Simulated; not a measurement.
# Simulated emission lines of 1H-MoTe₂ monolayer compressed by 1 %

1H-MoTe₂ monolayer compressed by 1 %, with a = 3.483 Å in the plane. Computed with PBEsol (a plane-wave cutoff of 420 eV and 12 × 12 × 1 k-points). Each emission line was made from the density of states around the emitting atom, broadened by 0.2 eV (Gaussian, full width), by the core hole's lifetime and by 0.03 eV more for each eV of depth, for the lifetime of the hole that is left in the band, without transition matrix elements; energies count from the valence-band top, not from the core level.

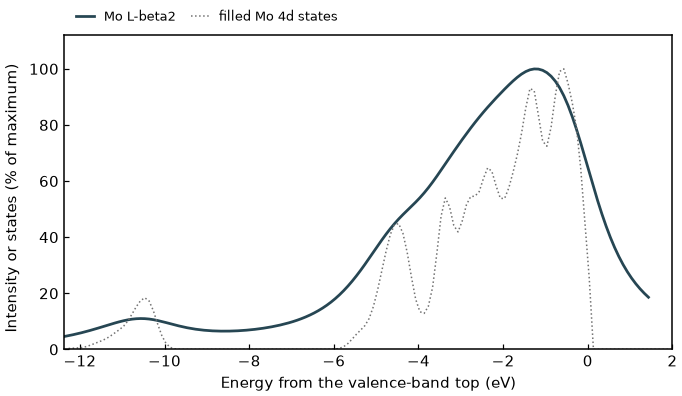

The maximum: Mo L-beta2 at −1.2 eV. Each line shows only some of the states around its own atom: Mo L-beta2 the d states of Mo.

The run has no spin–orbit coupling, which matters for Te.

Measured cost: 10 s on 4 threads of Arm Neoverse V1, shared host (SCF, states at listed k-points and DOS, PBEsol, Te2Mo, 3 atoms, k-mesh 12×12×1, cutoff 420 eV).
